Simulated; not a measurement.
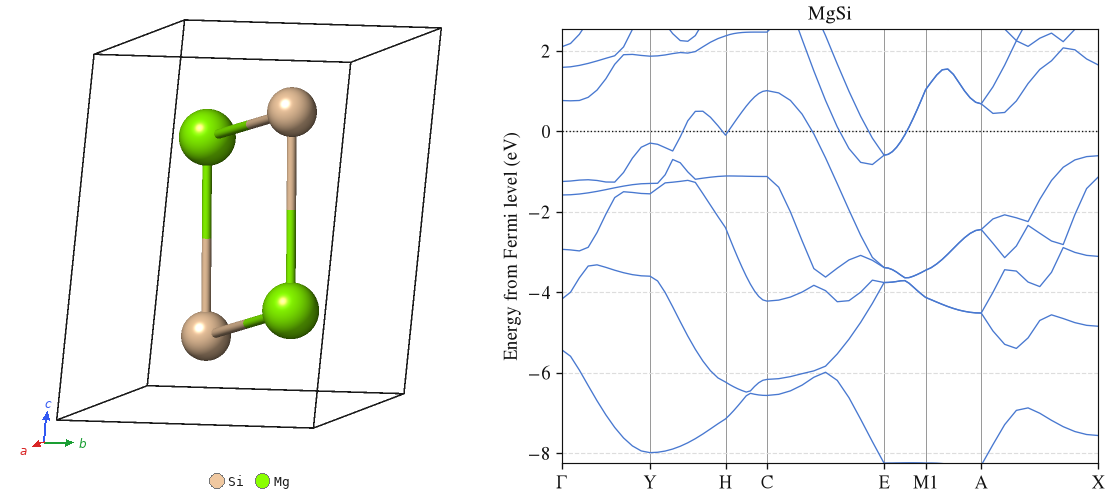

Band structure, beside the structure. Energies are counted from the Fermi level. The path runs straight from each named point to the next.

Structure: MgSi, space group P2_1/m, 4 atoms in the cell; a = 4.44 Å, b = 3.62 Å, c = 5.13 Å, α = 90.00°, β = 110.92°, γ = 90.00°.

r2SCAN, all-electron LAPW, no spin polarisation, no spin-orbit coupling, 7×7×6 k mesh, Fermi-Dirac smearing of 0.05 eV.

Question: Is there a gap at the Fermi level?

Answer: A metal: 3 bands cross the Fermi level along this path.

Question: On which lines of the path do bands cross the Fermi level?

Answer: Bands cross the Fermi level on Y–H, H–C, C–E and E–M1, and not on Γ–Y, M1–A and A–X.

Question: Which levels at Y lie nearest to the Fermi level?

Answer: At Y the nearest levels lie 0.30 eV below and 1.86 eV above the Fermi level.

The cell comes from a database of computed structures, and whether it is the stable form of this composition wasn't checked. Bands are joined in order of energy, so crossings between the computed points show as kinks or gaps. In reduced coordinates of the cell that was run, Y is (0, 0, 0.5), H is (−0.396, 0, 0.663), C is (−0.5, 0, 0.5), E is (−0.5, 0.5, 0.5), M1 is (−0.604, 0.5, 0.337), A is (−0.5, 0.5, 0) and X is (−0.5, 0, 0).

Cost: the r2SCAN band structure behind this (4 atoms in its input) took 41 s of wall time on 2 threads of Intel Xeon at 2.5 GHz (Skylake/Cascade Lake), with a peak memory of 0.51 GiB. The command was `dft run input.yaml --threads 2 --pin off --max-ram 8192MiB --backend cpu --events-out ev --progress --plain --runs-dir out`. The host was shared, so the time is rough. The program was a development build.
